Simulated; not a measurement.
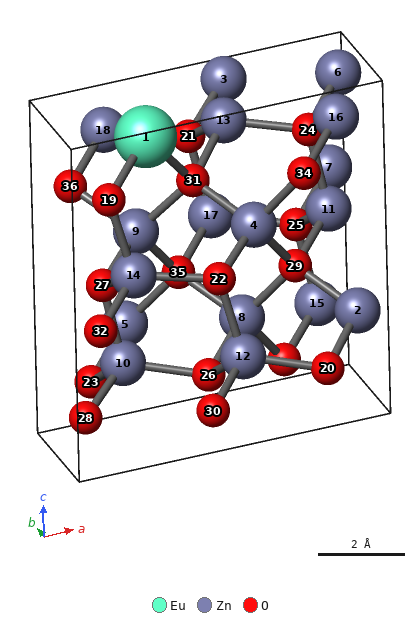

Figure 1. The input geometry (ball-and-stick view of the cell of the calculation, seen at an oblique angle; atoms are numbered from 1 in the order of the input). An atom can appear more than once, as a periodic image.

## Single-point calculation of EuZn₁₇O₁₈ (part 1 of 2)

System: EuZn₁₇O₁₈ (defect cell, 36 atoms in the cell).
Method: DFT PBE+U, scalar-relativistic, plane waves, PAW, Ueff = 6 eV on Eu f, spin-polarised.

The structure derives from a Materials Project entry. It belongs to a series of runs on one base structure; here: search for the state of the open shells. Figures and captions count atoms from 1; the log counts them from 0 in places.

### Input file
```yaml
crystal:
  lattice:
    - [4.9190812485, -2.8400328831, -5.2931776347]
    - [-4.9190812486, -2.840032883, -5.2931776347]
    - [1.0e-10, 5.680065766, -5.2931776347]
  atoms:
    - { symbol: Eu, position: [0.2746485989, 0.2746485989, 0.9413152656], spin: 6.0 }
    - { symbol: Zn, position: [0.9388701229, 0.2804535559, 0.2808091794] }
    - { symbol: Zn, position: [0.6141425127, 0.9388701229, 0.9471202226] }
    - { symbol: Zn, position: [0.6141425127, 0.2804535559, 0.6055367896] }
    - { symbol: Zn, position: [0.2804535559, 0.9388701229, 0.2808091794] }
    - { symbol: Zn, position: [0.9388701229, 0.6141425127, 0.9471202226] }
    - { symbol: Zn, position: [0.9452796163, 0.9452796163, 0.6119462829] }
    - { symbol: Zn, position: [0.6121590841, 0.6121590841, 0.2788257508] }
    - { symbol: Zn, position: [0.2804535559, 0.6141425127, 0.6055367896] }
    - { symbol: Zn, position: [0.2221585753, 0.5625582365, 0.2292249032] }
    - { symbol: Zn, position: [0.8897636582, 0.5566960766, 0.5564303249] }
    - { symbol: Zn, position: [0.5625582365, 0.2221585753, 0.2292249032] }
    - { symbol: Zn, position: [0.5625582365, 0.5625582365, 0.888825242] }
    - { symbol: Zn, position: [0.2185430351, 0.2185430351, 0.5440904717] }
    - { symbol: Zn, position: [0.8897636582, 0.8897636582, 0.2233627432] }
    - { symbol: Zn, position: [0.877423805, 0.2185430351, 0.8852097018] }
    - { symbol: Zn, position: [0.5566960766, 0.8897636582, 0.5564303249] }
    - { symbol: Zn, position: [0.2185430351, 0.877423805, 0.8852097018] }
    - { symbol: O, position: [0.1341930275, 0.1341930275, 0.8008596941] }
    - { symbol: O, position: [0.8223831439, 0.1524037701, 0.1492189043] }
    - { symbol: O, position: [0.4825522376, 0.8223831439, 0.8190704367] }
    - { symbol: O, position: [0.4825522376, 0.1524037701, 0.4890498106] }
    - { symbol: O, position: [0.1524037701, 0.8223831439, 0.1492189043] }
    - { symbol: O, position: [0.8223831439, 0.4825522376, 0.8190704367] }
    - { symbol: O, position: [0.8183126394, 0.8183126394, 0.484979306] }
    - { symbol: O, position: [0.4844145765, 0.4844145765, 0.1510812432] }
    - { symbol: O, position: [0.1524037701, 0.4825522376, 0.4890498106] }
    - { symbol: O, position: [0.0829675768, 0.4443523342, 0.1110190008] }
    - { symbol: O, position: [0.7630025845, 0.4320538355, 0.4296692511] }
    - { symbol: O, position: [0.4443523342, 0.0829675768, 0.1110190008] }
    - { symbol: O, position: [0.4443523342, 0.4443523342, 0.7496342435] }
    - { symbol: O, position: [0.0925326031, 0.0925326031, 0.4209557887] }
    - { symbol: O, position: [0.7630025845, 0.7630025845, 0.0987205022] }
    - { symbol: O, position: [0.754289122, 0.0925326031, 0.7591992698] }
    - { symbol: O, position: [0.4320538355, 0.7630025845, 0.4296692511] }
    - { symbol: O, position: [0.0925326031, 0.754289122, 0.7591992698] }
  host:
    lattice:
      - [3.279387499, 0.0, 0.0]
      - [-1.6396937495, 2.840032883, 0.0]
      - [0.0, 0.0, 5.2931776347]
    atoms:
      - { symbol: Zn, position: [0.6666666667, 0.3333333333, 0.5006021952] }
      - { symbol: Zn, position: [0.3333333333, 0.6666666667, 0.0006021952] }
      - { symbol: O, position: [0.6666666667, 0.3333333333, 0.8797078048] }
      - { symbol: O, position: [0.3333333333, 0.6666666667, 0.3797078048] }
basis:
  ecutwfc: 420
  xc_grid: 2
kpoints:
  mp_grid: { grid: [1, 1, 1], shift: [0.0, 0.0, 0.0] }
hamiltonian:
  xc: pbe
  hubbard: { sites: [{ species: Eu, l: f, u_eff: 6.0 }] }
scf:
  occupations: { method: gaussian, width: 0.02 }
output:
  forces: true
  stress: false
  eigenvalues: true
  populations: true
  hubbard: { sites: [{ species: Eu, l: f }] }
magnetization:
  spin_polarized: true
```

Launched with:
```bash
dft run input.yaml --threads 8 --pin off --max-ram 16384MiB --backend cpu --events-out ev --progress --plain --runs-dir out
```

### The program's output
```
Eu: projections on atomic orbitals take those of the free atom [Kr 4d10] 4f7 5s2 5p6 5d0 6s2, of charge +0.00 (hamiltonian.pseudopotentials.projection_atoms); the dataset's partial waves leave at most 1.0e-3 of an orbital's norm unspanned inside its sphere
Zn: projections on atomic orbitals take those of the free atom [Ar] 3d10 4s2, of charge +0.00 (hamiltonian.pseudopotentials.projection_atoms); the dataset's partial waves leave at most 6.8e-7 of an orbital's norm unspanned inside its sphere
O: projections on atomic orbitals take those of the free atom [He] 2s2 2p4, of charge +0.00 (hamiltonian.pseudopotentials.projection_atoms); the dataset's partial waves leave at most 1.9e-8 of an orbital's norm unspanned inside its sphere
Engine: dft, x86_64-unknown-linux-gnu
Pseudopotentials: kind: paw
Pseudopotential: Eu, paw, valence charge 17, recommended cutoff 420 eV (normal), Eu.paw
Pseudopotential: Zn, paw, valence charge 12, recommended cutoff 420 eV (normal), Zn.paw
Pseudopotential: O, paw, valence charge 6, recommended cutoff 420 eV (normal), O.paw
Functional definition: PBE
  parameter kappa = 0.804
  parameter beta = 0.06672455060314922
  exchange = pbe_x(kappa = kappa, mu = beta*pi^2/3)
  correlation = pbe_c(beta = beta)
Crystal: 36 atoms, lattice volume = 443.685 Å³
Basis set: ecut = 420 eV, 8645 PW (Γ), exchange–correlation on 108×108×108 points (8 copies of the dense FFT grid, shifted against one another)
Bands: 204, of which v1, the nominal top of the filled ones, is band 165 counted from 1 (164 counted from 0)
Symmetry: 6 space group operations
Space group: R3m (ITA 160), of the structure as read, at distance tolerance 7.6e-5 Å
Magnetic group: BNS 160.65 (UNI 1295), of the structure as read, at distance tolerance 7.6e-5 Å
k-points: 1
Non-local potential: Eu, projectors of the file, l = 0: 3, l = 1: 2, l = 2: 2, l = 3: 3
Non-local potential: Zn, projectors of the file, l = 0: 2, l = 1: 2, l = 2: 3, l = 3: 1
Non-local potential: O, projectors of the file, l = 0: 2, l = 1: 2, l = 2: 1
PAW form: soft (Blöchl's): semilocal exchange-correlation on the pseudo side does not see the compensation charge
PAW one-centre angular grid: Eu, 590 points (default); XC on 64 Gauss nodes
PAW one-centre angular grid: Zn, 590 points (default); XC on 64 Gauss nodes
PAW one-centre angular grid: O, 110 points (default); XC on 64 Gauss nodes
Initial density: superposition of atomic densities (chi_scale 0.1, normalization cell, long waves kept (reshape's long-wave potential 0.40 eV rms))
Starting moments: Σ|m| = 6 μB on 1 of 36 sites
Initial wavefunctions: pseudopotential atomic-orbital guess
Functional: x = pbe(κ = 0.804, μ = 0.2195149727645171), c = pbe(β = 0.06672455060314922)
SCF iter   1: F=—  HF=-75416.454976 eV  |F-HF|=—  |Δ(HF+E_count)|=         —  Δρ=1.10e-1 (↑1.10e-1 ↓9.66e-2)  dr2=2.62e1  dr2_m=3.31e1  M=7.000 μB ∫|m|=7.288 μB  β_m=1.00  ethr=3.10e-3  ⟨swp⟩=5.0  Hψ=1625  notcnv=0  defer=16
preconditioner: auto → Resta (q_TF=auto, 2.596 Å⁻¹)  ε∞=6.4  [insulator: Δε(μ)=0.459 eV  Ē_g=13.668 eV  σ=0.020 eV  W_gap=1.00  n_scr=130 (ndim 8)  ℏωp=31.9 eV  f_vac=0.000  D(μ)=0.00/eV (n_scr^D=0)  ε∞_Penn≈6.4]
spin=Collinear: Resta preconditioning applied to the charge; magnetization (m = ρ↑ − ρ↓) channel mixes plain (no charge-response kernel on spin).
SCF iter   2: F=—  HF=-75403.097247 eV  |F-HF|=—  |Δ(HF+E_count)|=    1.34e1  Δρ=5.57e-2 (↑5.57e-2 ↓2.79e-2)  dr2=2.63e1  dr2_m=1.86e0  M=5.503 μB ∫|m|=5.898 μB  β_m=0.30  ethr=3.10e-3  ⟨swp⟩=2.5  Hψ=837  notcnv=0  defer=63
SCF iter   3: F=—  HF=-75407.963639 eV  |F-HF|=—  |Δ(HF+E_count)|=    4.87e0  Δρ=4.46e-2 (↑4.46e-2 ↓1.90e-2)  dr2=1.02e1  dr2_m=1.95e0  M=7.000 μB ∫|m|=7.223 μB  β_m=1.00  ethr=3.10e-3  ⟨swp⟩=4.0  Hψ=829  notcnv=0  defer=65
SCF iter   4: F=—  HF=-75409.326648 eV  |F-HF|=—  |Δ(HF+E_count)|=    1.36e0  Δρ=3.17e-2 (↑3.17e-2 ↓8.09e-3)  dr2=6.11e0  dr2_m=8.00e-1  M=7.000 μB ∫|m|=7.187 μB  β_m=1.00  ethr=3.10e-3  ⟨swp⟩=2.5  Hψ=628  notcnv=0  defer=65
SCF iter   5: F=—  HF=-75409.348467 eV  |F-HF|=—  |Δ(HF+E_count)|=   2.18e-2  Δρ=4.94e-3 (↑4.94e-3 ↓3.49e-3)  dr2=2.87e-1  dr2_m=1.93e-2  M=7.000 μB ∫|m|=7.172 μB  β_m=1.00  ethr=1.86e-3  ⟨swp⟩=3.5  Hψ=832  notcnv=0  defer=64
SCF iter   6: F=—  HF=-75409.936069 eV  |F-HF|=—  |Δ(HF+E_count)|=   5.88e-1  Δρ=3.76e-3 (↑3.76e-3 ↓2.59e-3)  dr2=6.54e-2  dr2_m=1.24e-2  M=7.000 μB ∫|m|=7.213 μB  β_m=0.30  ethr=8.71e-5  ⟨swp⟩=3.0  Hψ=750  notcnv=0  defer=64
SCF iter   7: F=—  HF=-75410.363353 eV  |F-HF|=—  |Δ(HF+E_count)|=   4.27e-1  Δρ=1.83e-2 (↑1.83e-2 ↓9.02e-4)  dr2=1.78e0  dr2_m=3.35e-1  M=7.000 μB ∫|m|=7.200 μB  β_m=0.30  ethr=1.99e-5  ⟨swp⟩=3.0  Hψ=864  notcnv=0  defer=64
SCF iter   8: F=—  HF=-75410.830624 eV  |F-HF|=—  |Δ(HF+E_count)|=   4.67e-1  Δρ=2.13e-2 (↑2.13e-2 ↓1.85e-3)  dr2=2.91e0  dr2_m=3.93e-1  M=7.000 μB ∫|m|=7.190 μB  β_m=0.30  ethr=1.99e-5  ⟨swp⟩=3.0  Hψ=762  notcnv=0  defer=63
SCF iter   9: F=—  HF=-75411.361031 eV  |F-HF|=—  |Δ(HF+E_count)|=   5.30e-1  Δρ=2.06e-2 (↑2.06e-2 ↓4.47e-3)  dr2=3.46e0  dr2_m=2.67e-1  M=7.000 μB ∫|m|=7.180 μB  β_m=0.30  ethr=1.99e-5  ⟨swp⟩=3.0  Hψ=691  notcnv=0  defer=63
SCF iter  10: F=—  HF=-75411.605703 eV  |F-HF|=—  |Δ(HF+E_count)|=   2.45e-1  Δρ=1.79e-2 (↑1.79e-2 ↓6.33e-3)  dr2=3.41e0  dr2_m=1.37e-1  M=7.000 μB ∫|m|=7.180 μB  β_m=0.30  ethr=1.99e-5  ⟨swp⟩=3.0  Hψ=568  notcnv=0  defer=63
SCF iter  11: F=—  HF=-75412.047303 eV  |F-HF|=—  |Δ(HF+E_count)|=   4.42e-1  Δρ=1.81e-2 (↑1.81e-2 ↓8.84e-3)  dr2=4.27e0  dr2_m=8.79e-2  M=7.000 μB ∫|m|=7.176 μB  β_m=0.30  ethr=1.99e-5  ⟨swp⟩=4.0  Hψ=711  notcnv=0  defer=63
SCF iter  12: F=—  HF=-75411.462313 eV  |F-HF|=—  |Δ(HF+E_count)|=   5.85e-1  Δρ=1.23e-2 (↑1.23e-2 ↓7.86e-3)  dr2=2.40e0  dr2_m=2.07e-2  M=7.000 μB ∫|m|=7.191 μB  β_m=1.00  ethr=1.99e-5  ⟨swp⟩=4.5  Hψ=803  notcnv=0  defer=64
SCF iter  13: F=—  HF=-75411.720825 eV  |F-HF|=—  |Δ(HF+E_count)|=   2.59e-1  Δρ=1.20e-2 (↑1.20e-2 ↓1.08e-2)  dr2=2.99e0  dr2_m=1.73e-3  M=7.000 μB ∫|m|=7.195 μB  β_m=0.30  ethr=1.99e-5  ⟨swp⟩=3.5  Hψ=768  notcnv=0  defer=64
SCF iter  14: F=—  HF=-75412.315005 eV  |F-HF|=—  |Δ(HF+E_count)|=   5.94e-1  Δρ=1.54e-2 (↑1.54e-2 ↓1.28e-2)  dr2=4.63e0  dr2_m=7.45e-3  M=7.000 μB ∫|m|=7.186 μB  β_m=0.30  ethr=1.99e-5  ⟨swp⟩=3.0  Hψ=792  notcnv=0  defer=65
Mixer restart at iter 14: flushing history
spin-set hold released at iteration 14 (site moments contracting): the magnetisation degrees of freedom join the quasi-Newton model from the next iteration; the mixer history was flushed
SCF iter  15: F=—  HF=-75411.364069 eV  |F-HF|=—  |Δ(HF+E_count)|=   9.51e-1  Δρ=9.00e-3 (↑6.56e-3 ↓9.00e-3)  dr2=1.82e0  dr2_m=7.55e-3  M=7.000 μB ∫|m|=7.201 μB  β_m=0.46  ethr=1.99e-5  ⟨swp⟩=5.0  Hψ=1418  notcnv=0  defer=65
SCF iter  16: F=—  HF=-75410.877610 eV  |F-HF|=—  |Δ(HF+E_count)|=   4.86e-1  Δρ=3.45e-3 (↑1.76e-3 ↓3.45e-3)  dr2=2.47e-1  dr2_m=9.98e-3  M=7.000 μB ∫|m|=7.219 μB  β_m=0.60  ethr=1.99e-5  ⟨swp⟩=8.0  Hψ=1168  notcnv=0  defer=64
SCF iter  17: F=—  HF=-75410.799096 eV  |F-HF|=—  |Δ(HF+E_count)|=   7.85e-2  Δρ=5.34e-3 (↑5.34e-3 ↓7.34e-4)  dr2=1.14e-1  dr2_m=2.95e-2  M=7.000 μB ∫|m|=7.237 μB  β_m=0.80  ethr=1.99e-5  ⟨swp⟩=3.5  Hψ=814  notcnv=0  defer=65
SCF iter  18: F=—  HF=-75410.836094 eV  |F-HF|=—  |Δ(HF+E_count)|=   3.70e-2  Δρ=6.35e-3 (↑6.35e-3 ↓4.32e-4)  dr2=1.93e-1  dr2_m=4.18e-2  M=7.000 μB ∫|m|=7.245 μB  β_m=0.82  ethr=1.99e-5  ⟨swp⟩=3.5  Hψ=1000  notcnv=0  defer=65
SCF iter  19: F=—  HF=-75410.858112 eV  |F-HF|=—  |Δ(HF+E_count)|=   2.20e-2  Δρ=8.94e-3 (↑8.94e-3 ↓1.94e-3)  dr2=4.98e-1  dr2_m=7.59e-2  M=7.000 μB ∫|m|=7.227 μB  β_m=0.59  ethr=1.99e-5  ⟨swp⟩=4.5  Hψ=815  notcnv=0  defer=65
SCF iter  20: F=—  HF=-75410.837414 eV  |F-HF|=—  |Δ(HF+E_count)|=   2.07e-2  Δρ=6.36e-3 (↑6.36e-3 ↓6.06e-4)  dr2=2.40e-1  dr2_m=4.00e-2  M=7.000 μB ∫|m|=7.229 μB  β_m=0.62  ethr=1.99e-5  ⟨swp⟩=3.5  Hψ=754  notcnv=0  defer=65
SCF iter  21: F=—  HF=-75410.828160 eV  |F-HF|=—  |Δ(HF+E_count)|=   9.25e-3  Δρ=2.69e-3 (↑2.69e-3 ↓1.11e-4)  dr2=4.28e-2  dr2_m=7.19e-3  M=7.000 μB ∫|m|=7.234 μB  β_m=0.81  ethr=1.99e-5  ⟨swp⟩=2.5  Hψ=760  notcnv=0  defer=65
SCF iter  22: F=—  HF=-75410.826807 eV  |F-HF|=—  |Δ(HF+E_count)|=   1.35e-3  Δρ=8.44e-4 (↑8.44e-4 ↓3.42e-5)  dr2=4.18e-3  dr2_m=7.10e-4  M=7.000 μB ∫|m|=7.238 μB  β_m=0.90  ethr=1.30e-5  ⟨swp⟩=3.0  Hψ=753  notcnv=0  defer=65
SCF iter  23: F=—  HF=-75410.826734 eV  |F-HF|=—  |Δ(HF+E_count)|=   7.31e-5  Δρ=1.45e-4 (↑1.45e-4 ↓4.28e-5)  dr2=1.27e-4  dr2_m=1.99e-5  M=7.000 μB ∫|m|=7.239 μB  β_m=0.84  ethr=1.27e-6  ⟨swp⟩=2.5  Hψ=688  notcnv=0  defer=65
SCF iter  24: F=—  HF=-75410.826733 eV  |F-HF|=—  |Δ(HF+E_count)|=   1.45e-6  Δρ=1.08e-4 (↑1.08e-4 ↓3.29e-5)  dr2=6.84e-5  dr2_m=1.09e-5  M=7.000 μB ∫|m|=7.239 μB  β_m=0.74  ethr=3.87e-8  ⟨swp⟩=2.0  Hψ=669  notcnv=0  defer=65
SCF iter  25: F=—  HF=-75410.826745 eV  |F-HF|=—  |Δ(HF+E_count)|=   1.18e-5  Δρ=1.97e-5 (↑1.97e-5 ↓7.95e-6)  dr2=2.62e-6  dr2_m=3.83e-7  M=7.000 μB ∫|m|=7.239 μB  β_m=0.87  ethr=2.08e-8  ⟨swp⟩=2.0  Hψ=692  notcnv=0  defer=65
SCF iter  26: F=—  HF=-75410.826754 eV  |F-HF|=—  |Δ(HF+E_count)|=   9.15e-6  Δρ=8.61e-5 (↑8.61e-5 ↓1.45e-5)  dr2=4.19e-5  dr2_m=7.45e-6  M=7.000 μB ∫|m|=7.239 μB  β_m=0.87  ethr=7.95e-10  ⟨swp⟩=3.5  Hψ=915  notcnv=0  defer=65
SCF iter  27: F=—  HF=-75410.826753 eV  |F-HF|=—  |Δ(HF+E_count)|=   7.14e-7  Δρ=2.58e-5 (↑2.58e-5 ↓1.08e-5)  dr2=5.09e-6  dr2_m=5.38e-7  M=7.000 μB ∫|m|=7.239 μB  β_m=0.74  ethr=7.95e-10  ⟨swp⟩=3.5  Hψ=810  notcnv=0  defer=65
SCF iter  28: F=—  HF=-75410.826753 eV  |F-HF|=—  |Δ(HF+E_count)|=   2.68e-7  Δρ=2.94e-6 (↑2.79e-6 ↓2.94e-6)  dr2=1.61e-7  dr2_m=1.72e-9  M=7.000 μB ∫|m|=7.239 μB  β_m=0.77  ethr=7.95e-10  ⟨swp⟩=2.0  Hψ=672  notcnv=0  defer=65
SCF iter  29: F=—  HF=-75410.826753 eV  |F-HF|=—  |Δ(HF+E_count)|=   5.52e-8  Δρ=6.39e-6 (↑6.39e-6 ↓2.31e-6)  dr2=3.00e-7  dr2_m=3.53e-8  M=7.000 μB ∫|m|=7.239 μB  β_m=0.77  ethr=3.04e-11  ⟨swp⟩=11.5  Hψ=2315  notcnv=0
SCF iter  30: F=-75410.826753 eV  HF=-75410.826753 eV  |F-HF|=1.69e-8  |Δ(HF+E_count)|=   2.08e-8  Δρ=2.00e-6 (↑2.00e-6 ↓3.94e-7)  dr2=2.59e-8  dr2_m=4.12e-9  M=7.000 μB ∫|m|=7.239 μB  ethr=3.04e-11  ⟨swp⟩=3.0  Hψ=1384  notcnv=0
SCF 1 converged in 30 iterations: F = -75410.826753 eV  dr2 = 2.59e-8
  greatest PAW one-centre occupation: 1.000 electrons in one spin orbital (limit 2), on the Eu atom at site 0 (counted from 0), in its partial waves of l = 0
Initial density: read from a saved state, or passed on in memory by an earlier SCF of this step, an earlier step, the calling program or the single point that the run made first
Starting moments: Σ|m| = 6 μB on 1 of 36 sites; this step starts from the density that it was given
iter 1 solved again at ethr=1.08e-11 eV; its pass at ethr=3.04e-7 eV (dr2=3.55e-8 eV) is discarded
SCF iter   1: F=—  HF=-75410.826753 eV  |F-HF|=—  |Δ(HF+E_count)|=         —  Δρ=2.00e-6 (↑2.00e-6 ↓3.94e-7)  dr2=2.58e-8  dr2_m=4.11e-9  M=7.000 μB ∫|m|=7.239 μB  ethr=1.08e-11  ⟨swp⟩=1.5  Hψ=4687  notcnv=0
preconditioner: auto → Resta (q_TF=auto, 2.596 Å⁻¹)  ε∞=7.7  [insulator: Δε(μ)=0.183 eV  Ē_g=12.287 eV  σ=0.020 eV  W_gap=1.00  n_scr=130 (ndim 8)  ℏωp=31.9 eV  f_vac=0.037  D(μ)=0.00/eV (n_scr^D=0)  ε∞_Penn≈7.7]
spin=Collinear: Resta preconditioning applied to the charge; magnetization (m = ρ↑ − ρ↓) channel mixes plain (no charge-response kernel on spin).
SCF iter   2: F=—  HF=-75410.826763 eV  |F-HF|=—  |Δ(HF+E_count)|=   1.06e-5  Δρ=6.13e-5 (↑6.13e-5 ↓3.95e-5)  dr2=4.98e-5  dr2_m=3.99e-6  M=7.000 μB ∫|m|=7.239 μB  ethr=3.04e-7  ⟨swp⟩=1.0  Hψ=1144  notcnv=0
SCF iter   3: F=—  HF=-75410.826754 eV  |F-HF|=—  |Δ(HF+E_count)|=   9.59e-6  Δρ=7.72e-5 (↑7.72e-5 ↓3.16e-6)  dr2=3.44e-5  dr2_m=6.09e-6  M=7.000 μB ∫|m|=7.239 μB  ethr=2.25e-8  ⟨swp⟩=1.0  Hψ=825  notcnv=0
SCF iter   4: F=—  HF=-75410.826753 eV  |F-HF|=—  |Δ(HF+E_count)|=   9.58e-7  Δρ=9.48e-6 (↑9.48e-6 ↓1.58e-6)  dr2=6.23e-7  dr2_m=8.54e-8  M=7.000 μB ∫|m|=7.239 μB  ethr=2.08e-8  ⟨swp⟩=1.0  Hψ=824  notcnv=0
SCF iter   5: F=-75410.826753 eV  HF=-75410.826753 eV  |F-HF|=1.09e-8  |Δ(HF+E_count)|=   5.69e-8  Δρ=1.84e-6 (↑1.84e-6 ↓2.67e-7)  dr2=1.62e-8  dr2_m=3.48e-9  M=7.000 μB ∫|m|=7.239 μB  ethr=3.04e-11  ⟨swp⟩=1.0  Hψ=824  notcnv=0
an SCF along what the orbitals of the run's state read of its open shells (or to have them read: on a GPU, or by another smearing), with the run's symmetry operations kept, reached no lower state that the run goes on to. This is no proof of a minimum
Symmetry: 2 space group operations
iter 1 solved again at ethr=1.08e-11 eV; its pass at ethr=3.04e-7 eV (dr2=3.56e-8 eV) is discarded
```

Time and hardware: the PBE+U single point behind this (36 atoms in its input) needed 1.8 min of wall time on 8 threads of Intel Xeon at 2.5 GHz (Skylake/Cascade Lake), with a peak memory of 1 GiB. The machine was shared, so the time is rough. The program was a development build.
